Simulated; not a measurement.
Single-point calculation of CsH

System: CsH (I4/mmm, 2 atoms in the cell).
Method: DFT, r2SCAN, PAW with the program's default frozen-core files, scalar-relativistic; levels at fixed fractional wave vectors of a strained or displaced cell, no spin polarisation.

The structure derives from an entry of the Crystallography Open Database. It belongs to a series of runs on one base structure; here: film at in-plane strain -0.02. Figures and captions count atoms from 1; the log counts them from 0 in places.

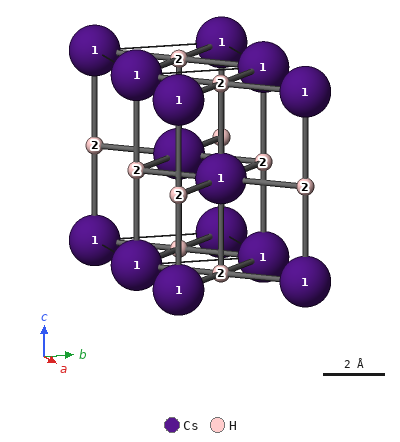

**Figure 1.** The input geometry (ball-and-stick view of the cell 2 times as large as that of the calculation, set on its symmetry axes, repeated 2 × 1 × 1, seen slightly off an axis; atoms are numbered from 1 in the order of the input). Near neighbours in the crystal (not all of them lie inside the picture): Cs has 6 H at 3.12 to 3.20 Å; H has 6 Cs at 3.12 to 3.20 Å.

## The input
```yaml
crystal:
  lattice:
    - [3.12424, 3.12424, 0.0]
    - [-3.12424, 3.12424, 0.0]
    - [0.0, 3.12424, 3.20038967582]
  atoms:
    - { symbol: Cs, position: [0.0, 0.0, 0.0] }
    - { symbol: H, position: [0.5, 0.5, 0.0] }
kpoints:
  mp_grid: { grid: [6, 6, 6] }
scf:
  occupations: { method: fixed }
  convergence: { dr2_threshold: 1.0e-10 }
hamiltonian:
  xc: r2scan
  pseudopotentials: { kind: paw }
output:
  forces: true
  stress: true
  eigenstates:
    kpoints:
      - [0.0, 0.0, 0.0]
      - [0.5, 0.0, 0.0]
      - [0.0, 0.5, 0.5]
      - [0.0, -0.5, 0.0]
      - [0.5, 0.0, 0.5]
      - [-0.5, -0.5, -0.5]
      - [-0.5, 0.5, 0.0]
      - [0.0, 0.0, -0.5]
  eigenvalues: true
```

Command:
```bash
dft run input.yaml --threads 1 --pin off --max-ram 3072MiB --backend cpu --events-out ev --progress --plain --runs-dir out
```

## Output
```
Engine: dft, x86_64-unknown-linux-gnu
Pseudopotentials: kind: paw
Pseudopotential: Cs, paw, valence charge 9, recommended cutoff 500 eV (meta_gga), Cs.paw
Pseudopotential: H, paw, valence charge 1, recommended cutoff 500 eV (meta_gga), H.paw
Functional definition: r2SCAN
  parameter k0 = 0.174
  parameter k1 = 0.065
  parameter a1 = 4.9479
  exchange = r2scan_x(k0 = k0, k1 = k1, a1 = a1)
  correlation = r2scan_c
Crystal: 2 atoms, lattice volume = 62.477 Å³
Basis set: ecut = 500 eV, 1551 PW (Γ), exchange–correlation on 144×144×144 points (64 copies of the dense FFT grid, shifted against one another)
Bands: 9, of which v1, the nominal top of the filled ones, is band 5 counted from 1 (4 counted from 0)
Symmetry: 16 space group operations
Space group: I4/mmm (ITA 139), of the structure as read, at distance tolerance 4.0e-5 Å
k-points: 30 of 216
Non-local potential: Cs, projectors of the file, l = 0: 3, l = 1: 2, l = 2: 2, l = 3: 2
Non-local potential: H, projectors of the file, l = 0: 2, l = 1: 1
PAW form: soft (Blöchl's): semilocal exchange-correlation on the pseudo side does not see the compensation charge
PAW frozen core: Cs, regenerated for the run's functional (the file was generated under x = pbe(κ = 0.804, μ = 0.2195149727645171), c = pbe(β = 0.06672455060314922))
PAW one-centre angular grid: Cs, 302 points (default); XC on 160 Gauss nodes
PAW one-centre angular grid: H, 302 points (default); XC on 160 Gauss nodes
Initial density: superposition of atomic densities (neutral atoms: chi_scale 0, normalization atom), corrected by the library's trained network
Initial wavefunctions: pseudopotential atomic-orbital guess
Functional: x = r2scan, c = r2scan; τ floored in thin density (d = 2e-4 eV/Å³)
SCF iter   1: F=—  HF=-5702.381093 eV  |F-HF|=—  |Δ(HF+E_count)|=         —  Δρ=3.54e-3  dr2=1.12e-2  dr2_τ=7.91e-4  ethr=1.77e-3  ⟨swp⟩=4.9  Hψ=1770  notcnv=0  defer=59
preconditioner: auto → none  [insulator: Δε(μ)=2.722 eV  Ē_g=12.139 eV  n_scr=10 (ndim 8)  ℏωp=13.3 eV  f_vac=0.016  ε∞_Penn≈2.2]
SCF iter   2: F=—  HF=-5702.385695 eV  |F-HF|=—  |Δ(HF+E_count)|=   4.60e-3  Δρ=9.86e-4  dr2=4.07e-4  dr2_τ=7.91e-5  ethr=1.12e-4  ⟨swp⟩=2.4  Hψ=709  notcnv=0  defer=58
SCF iter   3: F=—  HF=-5702.385797 eV  |F-HF|=—  |Δ(HF+E_count)|=   1.02e-4  Δρ=3.78e-4  dr2=4.05e-5  dr2_τ=8.72e-6  ethr=4.07e-6  ⟨swp⟩=2.1  Hψ=475  notcnv=0  defer=59
SCF iter   4: F=—  HF=-5702.385844 eV  |F-HF|=—  |Δ(HF+E_count)|=   4.71e-5  Δρ=4.06e-5  dr2=4.95e-7  dr2_τ=3.55e-8  ethr=4.05e-7  ⟨swp⟩=2.8  Hψ=481  notcnv=0  defer=57
SCF iter   5: F=—  HF=-5702.385845 eV  |F-HF|=—  |Δ(HF+E_count)|=   1.13e-6  Δρ=7.00e-6  dr2=1.75e-8  dr2_τ=1.85e-9  ethr=4.95e-9  ⟨swp⟩=2.2  Hψ=414  notcnv=0  defer=11
SCF iter   6: F=—  HF=-5702.385845 eV  |F-HF|=—  |Δ(HF+E_count)|=   4.30e-8  Δρ=1.87e-6  dr2=9.22e-10  dr2_τ=2.33e-10  ethr=1.75e-10  ⟨swp⟩=2.0  Hψ=420  notcnv=0  defer=13
SCF iter   7: F=-5702.385845 eV  HF=-5702.385845 eV  |F-HF|=9.46e-11  |Δ(HF+E_count)|=   5.45e-9  Δρ=3.96e-7  dr2=6.75e-11  dr2_τ=8.50e-12  ethr=1.00e-12  ⟨swp⟩=7.6  Hψ=1705  notcnv=0
SCF 1 converged in 7 iterations: F = -5702.385845 eV  dr2 = 6.75e-11
  greatest PAW one-centre occupation: 0.914 electrons in one spin orbital (limit 2), on the Cs atom at site 0 (counted from 0), in its partial waves of l = 0
```

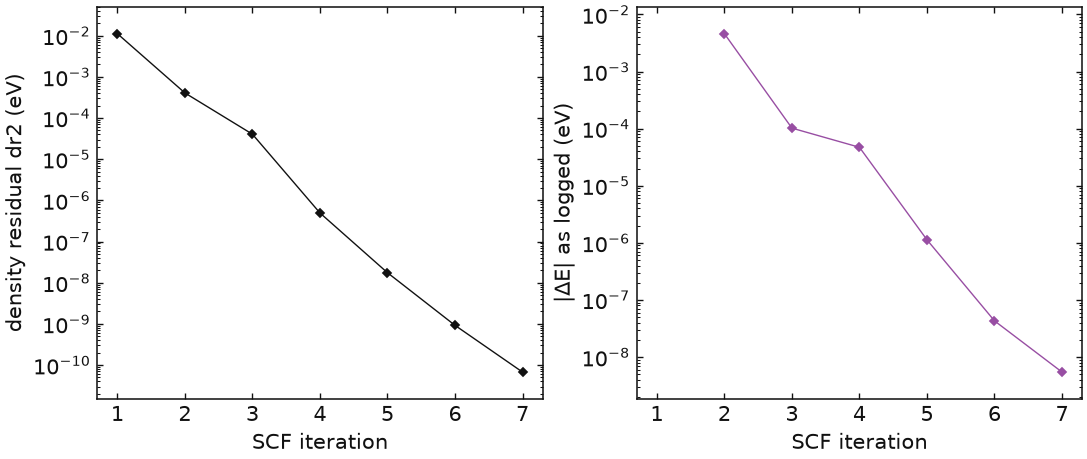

**Figure 2.** Convergence of the self-consistent field: density residual dr2 and size of the energy change against the SCF iteration. The residual falls at every step.

```
NSCF: frozen V_eff on 8 k-points
SCF converged after 7 iterations
Free energy (F): -5702.385845 eV
Harris-Foulkes:  -5702.385845 eV  (|F-HF|=9.46e-11)
Internal energy: -5702.385845 eV  (E = F + TS)
E sigma→0 (E₀):  -5702.385845 eV
Fermi energy:    3.355119 eV
--- Per-component energies (eV) ---
  E_band       = -62.771554
  E_kinetic    = 155.869452
  E_local      = -256.720976  (includes V_loc(G=0)·N_el)
  E_nonlocal   = 30.553540
  E_hartree    = 85.691359
  E_xc         = -171.987117
  E_vxc        = -150.718259  (∫ρ·V_xc dr)
  E_paw        = -5093.711383  (= ΣΔE_a)
  E_vpaw       = -20.301595  (= ΣTr[D̂ρ^β])
  E_aug_tail   = -0.000402  (compensation charges beyond the density's cutoff)
  E_vtau       = 7.164026  (kinetic-family band-sum trace: ∫τ·v_τ [+ j·A + Jᵃ·Aᵃ] dr)
  E_ewald      = -452.130198
  E_core_change = 0.049879  (= ΣΔE_core)
  E_smearing   = -0.000000  (= −TS)
  E_closure    = -0.000000  (closes the sum)
  Σ components = -5702.385845   (vs F -5702.385845, Δ=0.00e0)
--- Forces (eV/Å), atoms counted from 1 ---
  atom   1  Cs    -0.00000000     0.00000000     0.00000000
  atom   2  H      0.00000000     0.00000000     0.00000000
  max |Σ_I F_I| component: 6.41e-31 eV/Å
--- Stress (GPa, compression-positive) ---
        0.614246       0.000000       0.000000
       -0.000000       0.614246       0.000000
        0.000000       0.000000       0.004920
  P = ⅓ Tr σ = 0.4111 GPa (4.111 kbar)
--- Band table (eV; the first three rows and the last of 30) ---
  k-point 0: bands = ["-18.7108", "-4.7910", "-4.7620", "-4.7620", "1.6429", "8.9759", "9.0947", "9.0947", "9.7838"]
  k-point 1: bands = ["-18.6814", "-5.0363", "-4.8338", "-4.8338", "2.0807", "8.1444", "8.4791", "9.5009", "9.5009"]
  k-point 2: bands = ["-18.6223", "-5.4190", "-4.9730", "-4.9730", "2.3114", "7.1916", "8.3872", "10.6949", "10.6949"]
  k-point 29: bands = ["-18.5833", "-5.4394", "-5.2114", "-5.1124", "2.4040", "7.3243", "8.6727", "9.4933", "12.5938"]
```

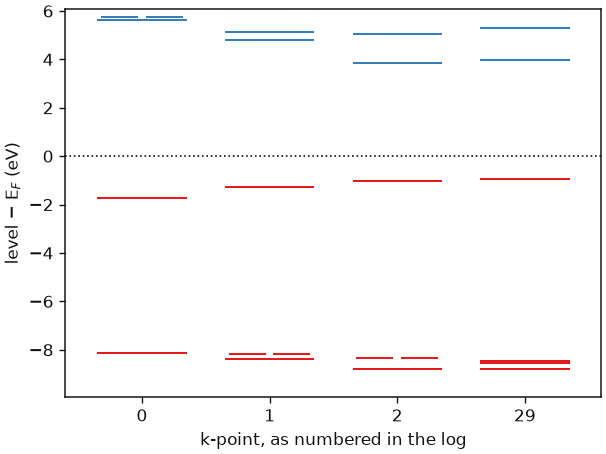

**Figure 3.** Kohn–Sham levels near the Fermi level (dotted) at the few k-points that the log prints; levels within 0.02 eV of each other stand side by side. Among these points the highest filled and lowest empty levels are 4.79 eV apart; the gap on the full mesh, 2.63 eV, has an edge at a point that isn't printed.

## Summary

```json
{"quantity": "outcome", "value": "converged"}
{"quantity": "space group (tolerance 0.01 Å)", "value": "I4/mmm (139)"}
{"quantity": "electrons treated", "value": "10"}
{"quantity": "free energy", "value": "−5702.3858 eV"}
{"quantity": "Fermi energy", "value": "3.355 eV"}
{"quantity": "gap on the k-point mesh", "value": "2.63 eV"}
{"quantity": "pressure", "value": "0.41 GPa"}
{"quantity": "largest force (length of the vector)", "value": "under 0.001 eV/Å"}
{"quantity": "hardware", "value": "1 thread of Intel Xeon (Granite Rapids), 64 GiB of memory available, shared host"}
{"quantity": "wall time", "value": "2.6 s"}
{"quantity": "peak memory", "value": "0.57 GiB"}
```
